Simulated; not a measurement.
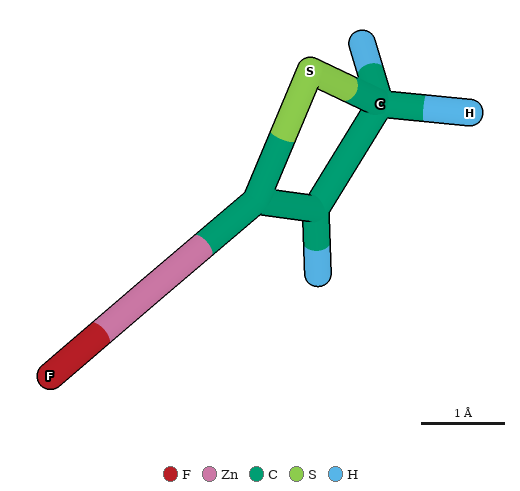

**Figure 1.** The starting structure (stick view, seen at a tilt). Sticks mark near contacts.

# Run report: C$_{3}$H$_{3}$FSZn, molecular dynamics (part 1 of 2)

- system: C$_{3}$H$_{3}$FSZn
- method: RKS r2SCAN-d4/def2-SVP

The geometry comes from this level: PBE0-D4/def2-TZVP.

Input:
```yaml
crystal:
  periodic: [false, false, false]
  atoms:
    - {symbol: F, position_ang: [3.152288, -2.752070, -0.547643]}
    - {symbol: Zn, position_ang: [1.893538, -1.584889, -0.225446]}
    - {symbol: C, position_ang: [0.525851, -0.323901, 0.111772]}
    - {symbol: C, position_ang: [-0.575348, 0.065181, -0.555119]}
    - {symbol: C, position_ang: [-1.118856, 1.098658, 0.376430]}
    - {symbol: S, position_ang: [0.300532, 0.772552, 1.498197]}
    - {symbol: H, position_ang: [-0.977905, -0.264525, -1.505976]}
    - {symbol: H, position_ang: [-1.123102, 2.124689, 0.003312]}
    - {symbol: H, position_ang: [-2.076999, 0.864305, 0.844473]}
basis:
  gaussian: {orbitals: def2-SVP}
hamiltonian: {xc: {name: r2SCAN}, dispersion: d4}
md: {timestep: 1 fs, n_steps: 30, ensemble: nve, temperature: 1000, initial_velocities: maxwell_boltzmann, seed: 134}
```

Machine: 4 threads of Arm Neoverse V2, 23 GiB of memory available, shared host.

Run as:
```bash
dft run in.yaml --threads 4 --pin off --events-out ev --progress --plain --max-ram 10444MiB
```

The program's output:
```
Functional definition: r2SCAN
  name "r2SCAN"
  cite "Furness, Kaplan, Ning, Perdew & Sun, J. Phys. Chem. Lett. 11, 8208 (2020) doi:10.1021/acs.jpclett.0c02405"
  cite "Furness, Kaplan, Ning, Perdew & Sun, J. Phys. Chem. Lett. 11, 9248 (2020) doi:10.1021/acs.jpclett.0c03077"
  parent r2scan
  parameter k0 = 0.174
  parameter k1 = 0.065
  parameter a1 = 4.9479
  exchange = r2scan_x(k0 = k0, k1 = k1, a1 = a1)
  correlation = r2scan_c
1359 factors; their error is unknown
mean field evaluation 1: about -65096.6812 eV, gradient 8.7e1 eV
mean field evaluation 2: about -65030.7173 eV, gradient 1.8e2 eV
mean field evaluation 4: about -65110.9908 eV, gradient 2.4e1 eV
mean field evaluation 8: about -65112.3511 eV, gradient 1.1e-1 eV
mean field evaluation 16: about -65112.2687 eV, gradient 3.1e-3 eV
mean field -65112.26870415 eV, -2392.8317401965 hartree, gradient 7.6e-5 eV, S^2 0.000000; 0 other end points of the search recorded, 0 dependent functions left out
the calculation of the forces begins
reference -65112.26872240 eV, -2392.8317408675 hartree; 38, 38 occupied and 82, 82 virtual orbitals, 1359 factors
md step     0: t =     0.00 fs  T =  1000.0 K  F+E_penalty+E_count = -65112.32408959 eV  E_kin = 0.904820 eV  conserved = -65111.41926960 eV  (31 SCF iters)
these checks for a lower state are left out or cut short: starts, cluster_reference, orbital_swaps, neighbouring_geometries, increment
1359 factors; their error is unknown
mean field -65112.25274004 eV, -2392.8311535266 hartree, gradient 2.2e-5 eV, S^2 0.000000; 0 other end points of the search recorded, 0 dependent functions left out
the calculation of the forces begins
reference -65112.25275831 eV, -2392.8311541980 hartree; 38, 38 occupied and 82, 82 virtual orbitals, 1359 factors
md step     1: t =     1.00 fs  T =   983.7 K  F+E_penalty+E_count = -65112.30833324 eV  E_kin = 0.890050 eV  conserved = -65111.41828353 eV  (32 SCF iters, 3 dispersion substeps)
[... from here on the SCF iterations and repeated set-up lines of each step are left out, up to the last step ...]
md step     2: t =     2.00 fs  T =   906.1 K  F+E_penalty+E_count = -65112.23570973 eV  E_kin = 0.819854 eV  conserved = -65111.41585608 eV  (32 SCF iters, 3 dispersion substeps)
md step     3: t =     3.00 fs  T =   805.2 K  F+E_penalty+E_count = -65112.14254254 eV  E_kin = 0.728602 eV  conserved = -65111.41394103 eV  (34 SCF iters, 3 dispersion substeps)
md step     4: t =     4.00 fs  T =   712.8 K  F+E_penalty+E_count = -65112.05852986 eV  E_kin = 0.644957 eV  conserved = -65111.41357281 eV  (35 SCF iters, 3 dispersion substeps)
md step     5: t =     5.00 fs  T =   635.1 K  F+E_penalty+E_count = -65111.98941179 eV  E_kin = 0.574679 eV  conserved = -65111.41473260 eV  (34 SCF iters, 3 dispersion substeps)
md step     6: t =     6.00 fs  T =   555.8 K  F+E_penalty+E_count = -65111.91858945 eV  E_kin = 0.502886 eV  conserved = -65111.41570309 eV  (35 SCF iters, 3 dispersion substeps)
md step     7: t =     7.00 fs  T =   464.7 K  F+E_penalty+E_count = -65111.83453448 eV  E_kin = 0.420435 eV  conserved = -65111.41409947 eV  (35 SCF iters, 3 dispersion substeps)
md step     8: t =     8.00 fs  T =   387.9 K  F+E_penalty+E_count = -65111.76247445 eV  E_kin = 0.351007 eV  conserved = -65111.41146715 eV  (35 SCF iters, 3 dispersion substeps)
md step     9: t =     9.00 fs  T =   361.4 K  F+E_penalty+E_count = -65111.73917700 eV  E_kin = 0.327008 eV  conserved = -65111.41216936 eV  (35 SCF iters, 3 dispersion substeps)
md step    10: t =    10.00 fs  T =   376.9 K  F+E_penalty+E_count = -65111.75560578 eV  E_kin = 0.341069 eV  conserved = -65111.41453656 eV  (35 SCF iters, 3 dispersion substeps)
md step    11: t =    11.00 fs  T =   400.2 K  F+E_penalty+E_count = -65111.77712977 eV  E_kin = 0.362079 eV  conserved = -65111.41505060 eV  (35 SCF iters, 3 dispersion substeps)
md step    12: t =    12.00 fs  T =   418.5 K  F+E_penalty+E_count = -65111.79293745 eV  E_kin = 0.378683 eV  conserved = -65111.41425480 eV  (34 SCF iters, 3 dispersion substeps)
md step    13: t =    13.00 fs  T =   442.1 K  F+E_penalty+E_count = -65111.81362681 eV  E_kin = 0.400065 eV  conserved = -65111.41356145 eV  (35 SCF iters, 3 dispersion substeps)
md step    14: t =    14.00 fs  T =   482.3 K  F+E_penalty+E_count = -65111.85004190 eV  E_kin = 0.436355 eV  conserved = -65111.41368688 eV  (34 SCF iters, 3 dispersion substeps)
md step    15: t =    15.00 fs  T =   536.2 K  F+E_penalty+E_count = -65111.90022768 eV  E_kin = 0.485193 eV  conserved = -65111.41503463 eV  (35 SCF iters, 3 dispersion substeps)
md step    16: t =    16.00 fs  T =   582.1 K  F+E_penalty+E_count = -65111.94375878 eV  E_kin = 0.526740 eV  conserved = -65111.41701914 eV  (34 SCF iters, 3 dispersion substeps)
md step    17: t =    17.00 fs  T =   591.9 K  F+E_penalty+E_count = -65111.95293536 eV  E_kin = 0.535565 eV  conserved = -65111.41737010 eV  (34 SCF iters, 3 dispersion substeps)
md step    18: t =    18.00 fs  T =   564.5 K  F+E_penalty+E_count = -65111.92581840 eV  E_kin = 0.510791 eV  conserved = -65111.41502786 eV  (34 SCF iters, 3 dispersion substeps)
md step    19: t =    19.00 fs  T =   532.8 K  F+E_penalty+E_count = -65111.89602229 eV  E_kin = 0.482056 eV  conserved = -65111.41396591 eV  (34 SCF iters, 3 dispersion substeps)
md step    20: t =    20.00 fs  T =   511.2 K  F+E_penalty+E_count = -65111.87834016 eV  E_kin = 0.462527 eV  conserved = -65111.41581364 eV  (34 SCF iters, 3 dispersion substeps)
md step    21: t =    21.00 fs  T =   477.9 K  F+E_penalty+E_count = -65111.84849970 eV  E_kin = 0.432377 eV  conserved = -65111.41612284 eV  (34 SCF iters, 3 dispersion substeps)
md step    22: t =    22.00 fs  T =   427.0 K  F+E_penalty+E_count = -65111.80048273 eV  E_kin = 0.386336 eV  conserved = -65111.41414718 eV  (35 SCF iters, 3 dispersion substeps)
md step    23: t =    23.00 fs  T =   385.8 K  F+E_penalty+E_count = -65111.76147186 eV  E_kin = 0.349071 eV  conserved = -65111.41240115 eV  (35 SCF iters, 3 dispersion substeps)
md step    24: t =    24.00 fs  T =   382.4 K  F+E_penalty+E_count = -65111.75805747 eV  E_kin = 0.345990 eV  conserved = -65111.41206715 eV  (35 SCF iters, 3 dispersion substeps)
md step    25: t =    25.00 fs  T =   422.6 K  F+E_penalty+E_count = -65111.79563636 eV  E_kin = 0.382394 eV  conserved = -65111.41324204 eV  (35 SCF iters, 3 dispersion substeps)
md step    26: t =    26.00 fs  T =   486.7 K  F+E_penalty+E_count = -65111.85581299 eV  E_kin = 0.440400 eV  conserved = -65111.41541342 eV  (34 SCF iters, 3 dispersion substeps)
md step    27: t =    27.00 fs  T =   541.1 K  F+E_penalty+E_count = -65111.90628392 eV  E_kin = 0.489592 eV  conserved = -65111.41669208 eV  (34 SCF iters, 3 dispersion substeps)
md step    28: t =    28.00 fs  T =   568.6 K  F+E_penalty+E_count = -65111.92982593 eV  E_kin = 0.514509 eV  conserved = -65111.41531677 eV  (34 SCF iters, 3 dispersion substeps)
md step    29: t =    29.00 fs  T =   587.5 K  F+E_penalty+E_count = -65111.94554256 eV  E_kin = 0.531565 eV  conserved = -65111.41397770 eV  (34 SCF iters, 3 dispersion substeps)
these checks for a lower state are left out or cut short: starts, cluster_reference, orbital_swaps, neighbouring_geometries, increment
1359 factors; their error is unknown
mean field -65111.91423016 eV, -2392.8187135179 hartree, gradient 2.0e-5 eV, S^2 0.000000; 0 other end points of the search recorded, 0 dependent functions left out
the calculation of the forces begins
reference -65111.91424836 eV, -2392.8187141867 hartree; 38, 38 occupied and 82, 82 virtual orbitals, 1359 factors
1359 factors; their error is unknown
mean field evaluation 256: about -65096.1349 eV, gradient 8.6e1 eV
mean field -65111.91423016 eV, -2392.8187135179 hartree, gradient 2.3e-5 eV, S^2 0.000000; 1 other end points of the search recorded, 0 dependent functions left out
the calculation of the forces begins
reference -65111.91424836 eV, -2392.8187141867 hartree; 38, 38 occupied and 82, 82 virtual orbitals, 1359 factors
md step    30: t =    30.00 fs  T =   612.2 K  F+E_penalty+E_count = -65111.96987200 eV  E_kin = 0.553964 eV  conserved = -65111.41590794 eV  (34 SCF iters, 3 dispersion substeps)
```

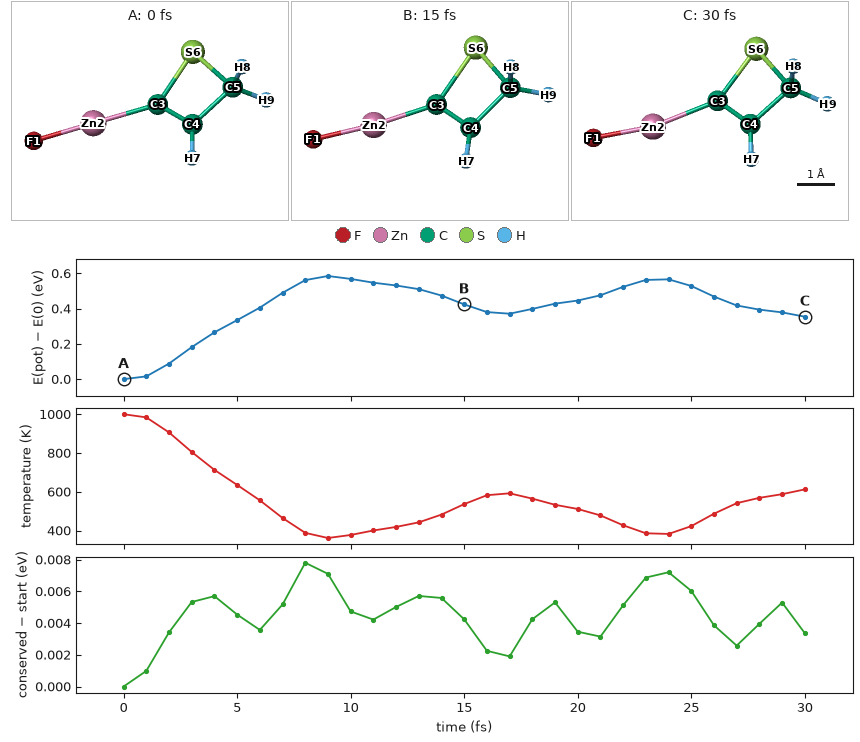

**Figure 2.** Frames of the molecular dynamics (ball-and-stick, seen at a tilt) above the curves, on which the letters mark them. The trajectory kept here has 31 frames over 30 fs. The temperature starts at 1000 K, ranges from 361 to 1000 K and averages 513 K over the second half. The potential energy ends 0.354 eV above its first value. The conserved quantity stays within 0.0078 eV. After an unweighted best fit of the last frame on the first, the root-mean-square displacement is 0.19 Å, and H9 has moved furthest (0.33 Å).

```
Total energy: -65111.96989020 eV, -2392.8207589864 hartree
Atom 0 at     3.208846    -2.671817    -0.525256 Å, force     0.550288    -0.607400    -0.356528 eV/Å
Atom 1 at     1.870167    -1.636977    -0.292701 Å, force    -0.551447     1.008578     1.050639 eV/Å
Atom 2 at     0.579858    -0.328428     0.272833 Å, force    -0.692447    -0.558804    -0.811855 eV/Å
Atom 3 at    -0.521586    -0.023315    -0.475698 Å, force     0.986932     0.834304     0.851382 eV/Å
Atom 4 at    -1.087018     1.149416     0.226151 Å, force     0.085752    -0.236212     0.838288 eV/Å
Atom 5 at     0.258640     0.846562     1.602065 Å, force    -0.483774     0.219395    -0.794351 eV/Å
Atom 6 at    -0.970011    -0.453918    -1.332619 Å, force    -0.221641    -0.727620    -1.312597 eV/Å
Atom 7 at    -0.924371     2.147477    -0.209529 Å, force     0.212069    -0.039597    -0.116166 eV/Å
Atom 8 at    -2.164858     1.046470     0.445867 Å, force     0.114269     0.107358     0.651189 eV/Å
Dipole moment:    -0.557198     0.208735    -0.325372 e Å
```

Trajectory as extended XYZ (Å, eV, eV/Å), 31 frames, from step=0 to step=30:
```
9
Properties=species:S:1:pos:R:3:forces:R:3 step=0 time_fs=0.0 energy=-65112.32409 temperature=1000.0
F     3.1523   -2.7521   -0.5476   -0.2147   0.1959   0.0510
Zn    1.8935   -1.5849   -0.2254    0.2375  -0.2040  -0.0382
C     0.5259   -0.3239    0.1118    0.5924  -0.3536   0.1423
C    -0.5753    0.0652   -0.5551   -0.4812   0.1515  -0.3195
C    -1.1189    1.0987    0.3764    0.0650  -0.1512  -0.1505
S     0.3005    0.7726    1.4982    0.3141   0.1734   0.6165
H    -0.9779   -0.2645   -1.5060   -0.1505  -0.1200  -0.3500
H    -1.1231    2.1247    0.0033   -0.0250   0.3602  -0.1134
H    -2.0770    0.8643    0.8445   -0.3375  -0.0522   0.1619
9
Properties=species:S:1:pos:R:3:forces:R:3 step=1 time_fs=1.0 energy=-65112.30833 temperature=983.7
F     3.1567   -2.7511   -0.5470   -0.2771   0.2425   0.0613
Zn    1.8910   -1.5857   -0.2279    0.3729  -0.2860  -0.0437
C     0.5266   -0.3265    0.1083    0.8243  -0.3454   0.4154
C    -0.5680    0.0510   -0.5654   -1.3447   0.3453  -0.6923
C    -1.1132    1.0983    0.3821   -0.0424  -0.0789  -0.7499
S     0.2984    0.7793    1.5082    0.3416  -0.0271   0.2415
H    -0.9840   -0.2764   -1.5468    0.2768   0.1649   0.5888
H    -1.1275    2.1132   -0.0425    0.1017   0.1734   0.0921
H    -2.0804    0.9078    0.8566   -0.2530  -0.1888   0.0868
9
Properties=species:S:1:pos:R:3:forces:R:3 step=2 time_fs=2.0 energy=-65112.23571 temperature=906.1
F     3.1611   -2.7499   -0.5463   -0.3351   0.2841   0.0697
Zn    1.8885   -1.5865   -0.2304    0.5102  -0.3678  -0.0481
C     0.5280   -0.3293    0.1051    0.9580  -0.3016   0.6231
C    -0.5616    0.0371   -0.5763   -1.9436   0.5679  -0.7682
C    -1.1075    1.0980    0.3872   -0.2995   0.0703  -1.2695
S     0.2963    0.7861    1.5183    0.3634  -0.2178  -0.1183
H    -0.9874   -0.2867   -1.5819    0.5644   0.3341   1.2175
H    -1.1309    2.1034   -0.0874    0.2224  -0.0780   0.3448
H    -2.0863    0.9495    0.8696   -0.0402  -0.2913  -0.0509
9
Properties=species:S:1:pos:R:3:forces:R:3 step=3 time_fs=3.0 energy=-65112.14254 temperature=805.2
F     3.1652   -2.7487   -0.5456   -0.3877   0.3198   0.0757
Zn    1.8860   -1.5874   -0.2328    0.6484  -0.4491  -0.0509
C     0.5302   -0.3325    0.1025    0.9532  -0.2077   0.7472
C    -0.5569    0.0237   -0.5878   -2.2098   0.8168  -0.4709
C    -1.1021    1.0977    0.3912   -0.6099   0.1963  -1.6854
S     0.2944    0.7928    1.5283    0.3777  -0.3990  -0.4609
H    -0.9854   -0.2938   -1.6054    0.6810   0.3801   1.4693
H    -1.1321    2.0929   -0.1290    0.3276  -0.2783   0.5880
H    -2.0925    0.9885    0.8820    0.2195  -0.3789  -0.2120
9
Properties=species:S:1:pos:R:3:forces:R:3 step=4 time_fs=4.0 energy=-65112.05853 temperature=712.8
F     3.1691   -2.7472   -0.5448   -0.4342   0.3492   0.0793
Zn    1.8837   -1.5884   -0.2353    0.7853  -0.5291  -0.0516
C     0.5331   -0.3357    0.1004    0.7993  -0.0626   0.7838
C    -0.5539    0.0109   -0.5997   -2.1355   1.0826   0.2024
C    -1.0971    1.0975    0.3939   -0.8668   0.2337  -1.9881
S     0.2925    0.7994    1.5383    0.3832  -0.5702  -0.7844
H    -0.9769   -0.2972   -1.6149    0.6258   0.3139   1.3419
H    -1.1303    2.0797   -0.1650    0.4095  -0.3554   0.7680
H    -2.0966    1.0238    0.8925    0.4333  -0.4622  -0.3514
9
Properties=species:S:1:pos:R:3:forces:R:3 step=5 time_fs=5.0 energy=-65111.98941 temperature=635.1
F     3.1729   -2.7456   -0.5440   -0.4738   0.3721   0.0805
Zn    1.8815   -1.5894   -0.2378    0.9176  -0.6057  -0.0500
C     0.5367   -0.3390    0.0990    0.5182   0.1218   0.7448
C    -0.5527   -0.0010   -0.6114   -1.7477   1.3704   1.2423
C    -1.0929    1.0975    0.3950   -0.9942   0.1521  -2.1763
S     0.2908    0.8059    1.5479    0.3787  -0.7304  -1.0871
H    -0.9624   -0.2977   -1.6115    0.4027   0.1432   0.8331
H    -1.1245    2.0631   -0.1936    0.4638  -0.2835   0.8490
H    -2.0966    1.0547    0.8996    0.5347  -0.5401  -0.4364
9
Properties=species:S:1:pos:R:3:forces:R:3 step=6 time_fs=6.0 energy=-65111.91859 temperature=555.8
F     3.1763   -2.7438   -0.5432   -0.5061   0.3883   0.0793
Zn    1.8794   -1.5906   -0.2403    1.0406  -0.6762  -0.0461
C     0.5407   -0.3423    0.0982    0.1588   0.3228   0.6558
C    -0.5528   -0.0118   -0.6221   -1.1246   1.6814   2.5753
C    -1.0895    1.0977    0.3944   -0.9574  -0.0530  -2.2539
S     0.2892    0.8121    1.5573    0.3639  -0.8779  -1.3654
H    -0.9441   -0.2968   -1.6001    0.0420  -0.1122  -0.0083
H    -1.1143    2.0438   -0.2142    0.4902  -0.0684   0.8148
H    -2.0915    1.0804    0.9025    0.4924  -0.6048  -0.4515
9
Properties=species:S:1:pos:R:3:forces:R:3 step=7 time_fs=7.0 energy=-65111.83453 temperature=464.7
F     3.1796   -2.7418   -0.5423   -0.5304   0.3977   0.0761
Zn    1.8775   -1.5918   -0.2428    1.1490  -0.7370  -0.0398
C     0.5448   -0.3452    0.0979   -0.2142   0.5133   0.5511
C    -0.5539   -0.0213   -0.6308   -0.4384   1.9677   3.9238
C    -1.0868    1.0978    0.3919   -0.7587  -0.3595  -2.2322
S     0.2877    0.8180    1.5662    0.3397  -1.0103  -1.6133
H    -0.9253   -0.2969   -1.5888   -0.3458  -0.3811  -0.9404
H    -1.0993    2.0238   -0.2269    0.4911   0.2565   0.6721
H    -2.0817    1.1003    0.9010    0.3078  -0.6474  -0.3973
9
Properties=species:S:1:pos:R:3:forces:R:3 step=8 time_fs=8.0 energy=-65111.76247 temperature=387.9
F     3.1825   -2.7396   -0.5414   -0.5463   0.4002   0.0710
Zn    1.8757   -1.5931   -0.2453    1.2369  -0.7841  -0.0311
C     0.5487   -0.3478    0.0981   -0.5376   0.6693   0.4651
C    -0.5553   -0.0291   -0.6362    0.0577   2.1123   4.7635
C    -1.0847    1.0976    0.3876   -0.4363  -0.7053  -2.1393
S     0.2863    0.8237    1.5747    0.3078  -1.1259  -1.8240
H    -0.9099   -0.3007   -1.5865   -0.5668  -0.5272  -1.4766
H    -1.0797    2.0063   -0.2331    0.4697   0.6214   0.4616
H    -2.0689    1.1140    0.8958    0.0149  -0.6606  -0.2902
```

The run behind this (9 atoms in its input) took 79 s of wall time on 4 threads of Arm Neoverse V2. The machine was shared with other jobs. The program was a development build.
